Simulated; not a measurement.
# The crystal structure of HCl

HCl, orthorhombic, space group Imm2 (No. 44); a = 3.929 Å, b = 3.941 Å and c = 5.256 Å. This is the relaxed structure, by PBEsol.

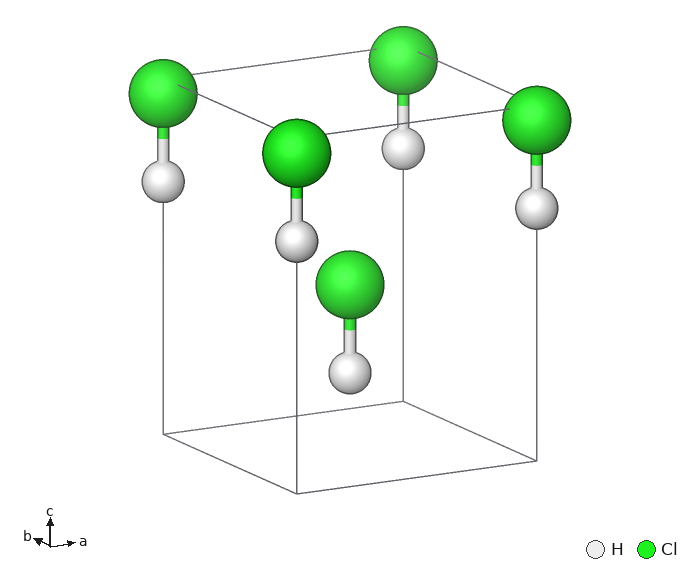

The frame is the conventional cell.

Each H has one Cl neighbour, 1.30 Å away. Each Cl is bound to one H. The bonds drawn end within small groups of atoms, which aren't bound to one another.

The conventional cell holds 2 formula units in 81.4 Å³, which makes a density of 1.49 g/cm³. The run says nothing on whether this crystal structure is the stable one.

Cost of the run (cell relaxation, PBEsol, HCl, 2 atoms, k-mesh 8×8×8, cutoff 420 eV): 3.2 s of wall time on 2 threads of Arm Neoverse V2, shared host.
